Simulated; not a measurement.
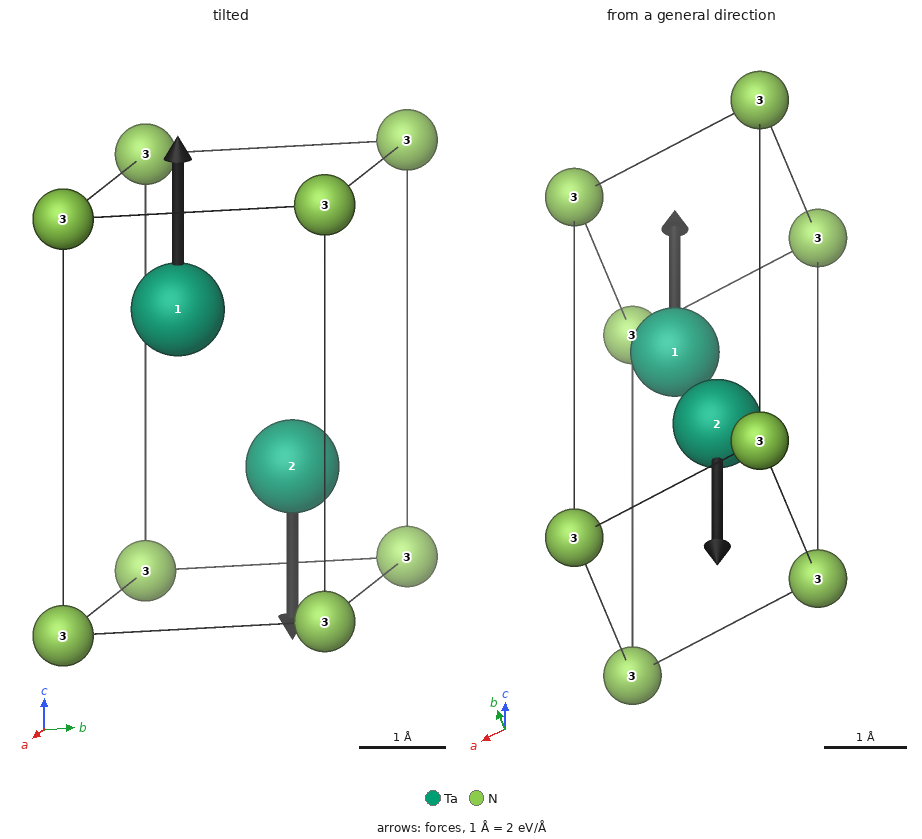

Spheres-only representation of a periodic structure, projected slightly off an axis and from a general direction. One simulation cell is framed, with atoms on its boundary repeated. The arrows are the computed forces on the atoms.

System: Ta₂N. Calculation details: DFT PBEsol, scalar-relativistic, plane waves, PAW; cutoff 420 eV, the zone sampled with 15×15×10 points, Gaussian smearing of 0.1 eV, no spin polarisation.

Do the forces show a relaxed structure?

No. The atoms still feel forces of up to about 3.2 eV/Å, far above a usual threshold of 0.01 to 0.03 eV/Å.

Name the atom under the greatest force.

Ta1 and Ta2, about 3.2 eV/Å.

It derives from a structure listed in the Materials Project. The cell was then strained or its atoms displaced on purpose. It was the input of a calculation with the program.

Time and hardware: the PBEsol single point behind this (3 atoms in its input) took 7.4 s of wall time on one thread (processor not recorded). The program was a development build.
